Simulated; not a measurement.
# Mo_B (+1) in a 54-atom cell of BP (F-43m), part 2 of 2

Aim: the structure, spin and electronic states of Mo_B in BP (F-43m) with charge +1. The model is a cell of 54 host atoms with 1 B taken out and 1 Mo put in.

Plane-wave PAW DFT, r2SCAN; relaxation and single points of a defect supercell at fixed charge in a uniform background.

So far: Starting point; Relaxing the atoms, r2SCAN.

## Step 2: Relaxing the atoms, r2SCAN (continued)

Level of this step: plane-wave PAW DFT, r2SCAN; relaxation of all atoms of a defect supercell at fixed charge in a uniform background; PAW set soft_1.

The steps of the relaxation:

```tsv
step	energy less that of the first step (eV)	largest force component (eV/Å)
1	0.0000	7.0757
2	-6.1102	2.2751
3	-7.2346	0.3540
4	-7.2659	0.0486
5	-7.2669	0.0148
```

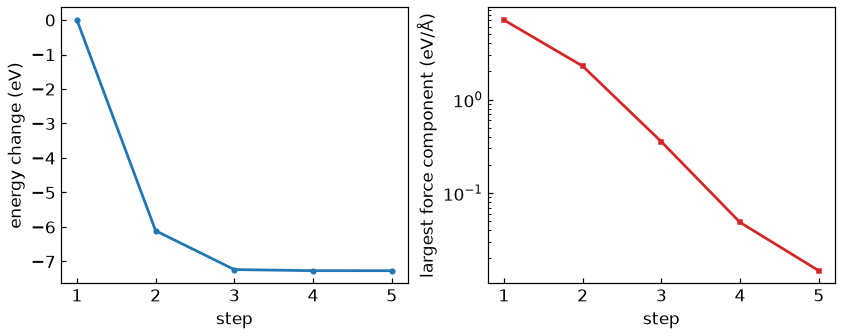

Energy and largest force along the relaxation.

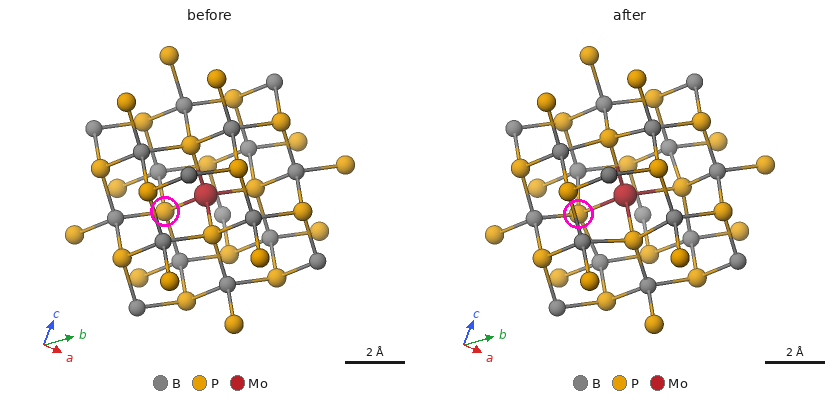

Before and after: the atoms that start within 5 Å of the centre. P22, which moves most, is ringed if it is among them.

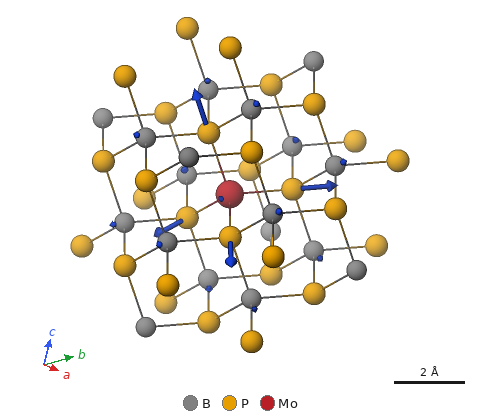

Displacements in the relaxation from the typed sites near the centre, exaggerated, the mean shift taken out; the longest in the cell stands for 0.31 Å.

The atoms that moved most (Å, from the sites as typed, ahead of the random displacement, the mean shift of all atoms taken out):

```tsv
atom	dx	dy	dz	length
P22	-0.178	-0.180	-0.178	0.310
P40	-0.155	0.161	0.161	0.275
P24	0.160	0.161	-0.154	0.275
P28	0.160	-0.152	0.160	0.273
B45	-0.034	-0.034	0.016	0.050
B29	0.016	-0.034	-0.033	0.050
B41	-0.033	0.016	-0.033	0.049
B53	0.031	0.018	0.031	0.047
```

The largest force component ends at 0.0148 eV/Å, within the tolerance of 0.02 eV/Å. The energy fell by 7.27 eV, counted from the randomly displaced start.

Neighbours of Mo47 at the end:

```tsv
atom	distance (Å)
P22	2.240
P40	2.250
P24	2.250
P28	2.250
B41	3.226
B45	3.228
B29	3.229
B5	3.249
B25	3.250
B37	3.250
B9	3.251
B51	3.251
B35	3.252
B11	3.277
B43	3.278
B53	3.280
```

## Step 3: Single point

This run also reports how far each state near the gap is spread, and the spin density at the nuclei.

qp1_M2.point/input.yaml reads:

```yaml
crystal:
  checkpoint: "../qp1_M2.relax.run"
  host: checkpoint
total_charge: 1
basis:
  ecutwfc: 500
  xc_grid: 2
hamiltonian:
  xc: r2scan
  pseudopotentials: { kind: paw, paw: { folder: soft_1 } }
kpoints:
  mp_grid: { grid: [2, 2, 2], shift: [0.5, 0.5, 0.5] }
magnetization:
  spin_polarized: true
  initial_magnetization: 2
  spin_locking: { lock_magnetization: hard }
scf:
  occupations: { method: fixed }
  max_iter: 100
output:
  forces: true
  eigenvalues: true
  charged_corrections:
    epsilon: 9.31
    static_epsilon: 9.42
    defect_position: [0.666667, 0.333333, 0.666667]
  eigenstates: { localisation: true }
  populations: true
  efg: {}
checkpoint:
  read: "../qp1_M2.relax.run"
  write: "../qp1_M2.point.run"
  compress: false
  write_wavefunctions: false
  write_every: 100000
```

Command:

```console
> dft run input.yaml --threads 4 --pin off --max-ram 7536MiB --backend cpu --events-out ev --progress --plain --runs-dir out
```

Numbers of over 12 decimals in the logs are rounded to 6 here.

Log:

```text
[...]
crystal.checkpoint: the structure is that of <dir>, a `relax` run, at its step 5: its result, under r2scan at a charge of 1 e; 54 atoms read, 1 with a starting moment; crystal.structure_sha256 for this input is
Mo: output.efg is read without spin–orbit coupling, which moves field gradients at and beside such atoms by some per cent and up to a factor of two; PAW files take it under magnetization.noncollinear and magnetization.spin_orbit
[...]
Crystal: 54 atoms, lattice volume = 630.129 Å³
Basis set: ecut = 500 eV, 16049 PW (Γ), exchange–correlation on 144×144×144 points (8 copies of the dense FFT grid, shifted against one another)
Bands: 168, of which v1, the nominal top of the filled ones, is band 113 counted from 1 (112 counted from 0)
Symmetry: 1 space group operations
[...]
k-points: 4 of 8 (time reversal used)
[...]
Stability of the state it starts from, as read at its close in the collinear treatment: not read, because the mixer in use, unlike msr1, does not test its closes by its own steps (another_mixer); its run was given moments
Starting moments: Σ|m| = 2 μB on 1 of 54 sites; this step starts from the density that it was given
[...]
SCF iter   1: F=—  HF=-29566.772867 eV  |F-HF|=—  |Δ(HF+E_count)|=         —  Δρ=1.26e-6 (↑1.26e-6 ↓1.25e-6)  dr2=3.28e-8  dr2_τ=2.23e-10  dr2_m=1.28e-11  M=2.000 μB ∫|m|=2.291 μB  β_m=1.20  ethr=4.60e-11  ⟨swp⟩=3.0  Hψ=3162  notcnv=0
[...]
SCF iter   2: F=-29566.772867 eV  HF=-29566.772867 eV  |F-HF|=7.44e-9  |Δ(HF+E_count)|=   5.68e-9  Δρ=9.58e-7 (↑9.58e-7 ↓9.56e-7)  dr2=1.90e-8  dr2_τ=1.28e-10  dr2_m=1.47e-12  M=2.000 μB ∫|m|=2.291 μB  ethr=1.45e-11  ⟨swp⟩=2.0  Hψ=2280  notcnv=0
SCF 1 converged in 2 iterations: F = -29566.772867 eV  dr2 = 1.90e-8
[...]
this state was not tested for a lower state beside it, because the mixer in use, unlike msr1, does not test its closes by its own steps (another_mixer; see scf.mixing.algorithm and scf.lower_state_search)
SCF converged after 2 iterations
Magnetization: 2.0000 μB (114.0000 up, 112.0000 down)
Absolute magnetization: 2.2950 μB (∫|ρ↑−ρ↓|, with the PAW one-centre terms)
[...]
Per-site moments (μB) at R_I (Å): [(0.00013799, 0.807814), (0.00431733, 0.798164), (0.000114292, 0.807643), [... 51 left out ...]
Free energy (F): -29566.772867 eV
[...]
Internal energy: -29566.772867 eV  (E = F + TS)
E sigma→0 (E₀):  -29566.772867 eV
Fermi energy:    9.257034 (↑ 9.228846, ↓ 9.257034) eV
[...]
--- Forces (eV/Å), atoms counted from 1 ---
  atom   1  B      0.00009201    -0.00200056     0.00117875
  atom   2  P      0.00230600    -0.00315526    -0.00594102
  [... 6 atoms left out ...]
  atom   9  B     -0.00167117     0.01034594     0.00386397
  [... 1 atom left out ...]
  atom  11  B     -0.01035088    -0.00077755     0.00317889
  [... 10 atoms left out ...]
  atom  22  P     -0.01068856     0.00556424    -0.00576918
  [... 1 atom left out ...]
  atom  24  P      0.00954355    -0.00445047     0.00234281
  [... 3 atoms left out ...]
  atom  28  P      0.00616517    -0.00225404     0.00880277
  [... 6 atoms left out ...]
  atom  35  B     -0.00241754     0.00128150    -0.00226450
  [... 4 atoms left out ...]
  atom  40  P      0.00477761     0.00704542     0.00299011
  [... 6 atoms left out ...]
  atom  47  Mo    -0.01018605    -0.01485536    -0.01227643
  [... 3 atoms left out ...]
  atom  51  B     -0.00347028    -0.00057232     0.00298002
  [... 1 atom left out ...]
  atom  53  B     -0.00477961     0.00057225    -0.00214585
  [... 1 atom left out ...]
  max |Σ_I F_I| component: 1.41e-3 eV/Å
--- PAW observables at the nuclei: V_zz in 10²¹ V/m², potentials from the cell's mean, atoms counted from 1 ---
  [... 16 lines on atoms farther from the defect left out ...]
  atom   9  B  V_zz =    +0.225888   η = 0.3120   by run symmetry: allowed
            electrostatic potential = -326.337633 V   contact ρ = 485.129681 e/Å³   contact ρ_s (e/Å³): all electrons +0.119809, valence +0.126793
  [... 2 lines on atoms farther from the defect left out ...]
  atom  11  B  V_zz =    +0.253689   η = 0.0783   by run symmetry: allowed
[...]
atom  22  P  V_zz =    -2.528159   η = 0.0121   by run symmetry: allowed
[...]
atom  24  P  V_zz =    -2.804752   η = 0.0133   by run symmetry: allowed
[...]
atom  28  P  V_zz =    -2.805727   η = 0.0096   by run symmetry: allowed
[...]
atom  35  B  V_zz =    +0.223118   η = 0.3329   by run symmetry: allowed
[...]
atom  40  P  V_zz =    -2.810224   η = 0.0150   by run symmetry: allowed
[...]
atom  47  Mo V_zz =    -0.895062   η = 0.0240   by run symmetry: allowed
[...]
atom  51  B  V_zz =    +0.222119   η = 0.3300   by run symmetry: allowed
[...]
atom  53  B  V_zz =    +0.251844   η = 0.0547   by run symmetry: allowed
[...]
--- Charged-cell corrections in eV (Makov–Payne, q = +1.000 e, ε = 9.310 of the electrons, 9.420 with the ions) ---
[...]
E_corr1          = +0.260537  (monopole, q²α_M/2εL)
  F Makov-Payne    = n/a  (the rows are of the electrons' constant alone; dft place-levels tells what screens the charge)
[...]
--- Band table (eV; the first three rows and the last of 8) ---
[...]
[... further k-points left out ...]
--- Löwdin populations: 54 sites ---
  site symbol       q [e]    m [muB]
     0      B      3.6280     0.0003
     1      P      4.2514     0.0076
  [... 6 atoms left out ...]
     8      B      3.6461     0.0353
  [... 1 atom left out ...]
    10      B      3.6462     0.0290
  [... 10 atoms left out ...]
    21      P      4.4122    -0.0550
  [... 1 atom left out ...]
    23      P      4.4241    -0.0478
  [... 3 atoms left out ...]
    27      P      4.4244    -0.0478
  [... 6 atoms left out ...]
    34      B      3.6462     0.0354
  [... 4 atoms left out ...]
    39      P      4.4243    -0.0479
  [... 6 atoms left out ...]
    46     Mo     13.6574     1.7685
  [... 3 atoms left out ...]
    50      B      3.6462     0.0354
  [... 1 atom left out ...]
    52      B      3.6463     0.0292
  [... 1 atom left out ...]
  spilling = 0.008122 (of n_electrons = 226.000000)
```

Elapsed: 62 s, on 4 threads of Arm Neoverse V1, shared host; peak memory 3.1 GiB; 4 min of CPU time.

States next to the filling edge at the first k-point, on the run's own zero (eigenstates.tsv). The participation number counts the atoms that a state is spread over, of 54; bands count from 0.

```tsv
spin	band	energy (eV)	occupation	participation	largest share on	share
down	106	8.086	1.00	46.0	B51	0.03
down	107	8.470	1.00	44.6	Mo47	0.06
down	108	8.471	1.00	44.5	Mo47	0.06
down	109	8.629	1.00	44.2	Mo47	0.07
down	110	9.257	1.00	48.3	Mo47	0.04
down	111	9.257	1.00	48.3	Mo47	0.04
down	112	10.333	0.00	3.6	Mo47	0.51
down	113	10.334	0.00	3.6	Mo47	0.51
down	114	11.390	0.00	23.9	Mo47	0.13
down	115	11.652	0.00	47.1	Mo47	0.04
down	116	11.653	0.00	47.1	Mo47	0.04
up	108	8.338	1.00	27.8	Mo47	0.15
up	109	8.570	1.00	48.2	Mo47	0.05
up	110	8.729	1.00	5.7	Mo47	0.40
up	111	8.730	1.00	5.7	Mo47	0.40
up	112	9.228	1.00	47.5	Mo47	0.04
up	113	9.229	1.00	47.5	Mo47	0.04
up	114	11.248	0.00	16.3	Mo47	0.17
up	115	11.591	0.00	48.3	P54	0.03
up	116	11.591	0.00	48.4	P12	0.03
up	117	11.723	0.00	48.5	Mo47	0.05
up	118	11.869	0.00	45.8	P42	0.03
```

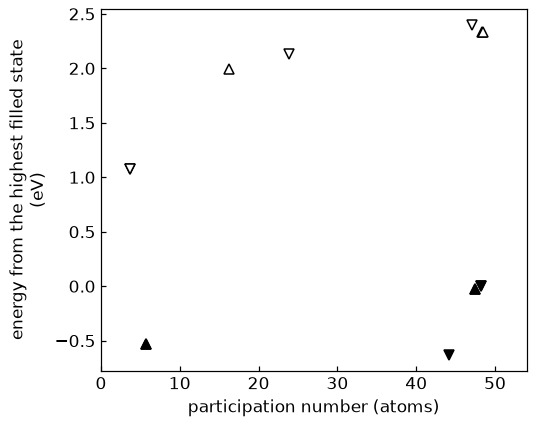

States next to the filling edge at the first k-point: energy against spread. Filled marks are occupied, open marks empty; triangles up and down are the spins.

Under r2SCAN at the first k-point of a 2×2×2 shifted mesh, the highest filled state is spin down, spread over 48 of 54 atoms, and the lowest empty one, 1.08 eV above it, is spin down, spread over 4 of 54 atoms.

Löwdin populations of the atoms near the centre, and their excess over far atoms of the same element, which can also hold differences between inequivalent host sites (the log counts sites from 0):

```tsv
atom	distance from the centre (Å)	electrons	excess
Mo47	0.04	13.657	-
P28	2.23	4.424	0.156
P40	2.24	4.424	0.156
P24	2.24	4.424	0.155
P22	2.28	4.412	0.144
B51	3.24	3.646	0.019
B53	3.25	3.646	0.019
B35	3.25	3.646	0.019
```

The largest moments in the atoms' spheres: Mo47 1.02, B5 0.02, B51 0.02, B35 0.02, B37 0.02, B25 0.02 μB.

Contact couplings A = (2/3) μ0 ge μB gN μN ρs / (2S h), for each element's most abundant magnetic isotope:

```tsv
atom	isotope	distance from the centre (Å)	contact spin density (e/Å³)	A (MHz)
P22	31P	2.28	-0.379	-50.9
P28	31P	2.23	-0.347	-46.6
P24	31P	2.24	-0.346	-46.5
P40	31P	2.24	-0.346	-46.5
Mo47	95Mo	0.04	-1.47	32.0
B41	11B	3.26	0.123	13.1
B45	11B	3.26	0.122	13.0
B29	11B	3.26	0.122	13.0
B51	11B	3.24	0.120	12.8
B5	11B	3.25	0.120	12.8
```

From the caveats of place-levels on the r2SCAN run of this state at a 2×2×2 shifted mesh, each cut to its opening words:

- charge +1 (2 μB): its alignment with the host at atomic sites is doubtful: the mean over the far sites moves by -0.0673 eV from their farther parts to their nearer, more than [...]
- charge +1 (2 μB): flagged: stability check not made

## Step 4: Results

| Quantity | Value |
| --- | --- |
| charge | +1 |
| total moment | 2.00 μB, locked in the input |
| energy gained in the first finished relaxation of this state as set up | 7.27 eV, from the randomly displaced start |
| largest displacement from the ideal sites | 0.31 Å |
| neighbours of Mo47 | P 2.24, P 2.25, P 2.25, P 2.25, B 3.23, B 3.23, B 3.23, B 3.25, B 3.25, B 3.25, B 3.25, B 3.25, B 3.25, B 3.28 Å |
| correction by place-levels, image charge and alignment (r2SCAN) | 0.63 eV |
| move of Mo47 off its site | 0.03 Å |
| highest filled state at the first k-point | spin down, spread over 48 of 54 atoms |
| lowest empty state at the first k-point | 1.08 eV above it, spin down, spread over 4 of 54 atoms |
| largest moment in an atom's sphere | 1.02 μB on Mo47 |
| largest contact hyperfine coupling | -51 MHz (31P, P22) |

At charge +1 the cell relaxes by 7.27 eV from its start (a figure that depends in part on that start) in its first finished relaxation; after the last one (r2SCAN) atoms stand up to 0.31 Å from the ideal sites; at the first k-point the highest filled state is spread over 48 of 54 atoms and the lowest empty one lies 1.08 eV above it. place-levels (r2SCAN) holds charge +1 at 2 μB (lowest) and 0 μB (0.59 eV over the lowest), and puts (+2/+1) at -0.01 eV (with band filling) and (+1/0) at 0.51 eV above the valence top, with a gap of 1.41 eV. The energy fell by 7.267 eV from the randomly displaced start; against the sites as typed, P22 ends farthest off, by 0.31 Å, once the mean shift is taken out. Against a neutral run at the same places, place-levels reads the difference in charge as narrow (0.98 Å where it is widest against the cell, wide from 1.36 Å); the carrier so read can be that of either run. Limits: r2SCAN makes the gap too small and tends to spread out bound carriers.

[Logs are printed without paths, hosts, clocks, repeated set-up lines and the standing remarks that a program may print on its own settings, such as how far it seeks lower states.]

[Hosts, paths, dates, database ids (printed as entryN), source tags and the programs' standing remarks are cut or masked in the printed files.]

[A defect's name tells the site on which it was built; relaxed atoms can leave that site.]

[For some hosts the program warned that the k-mesh of the response run may be too coarse for force constants and the static dielectric constant; such warnings are not shown here.]
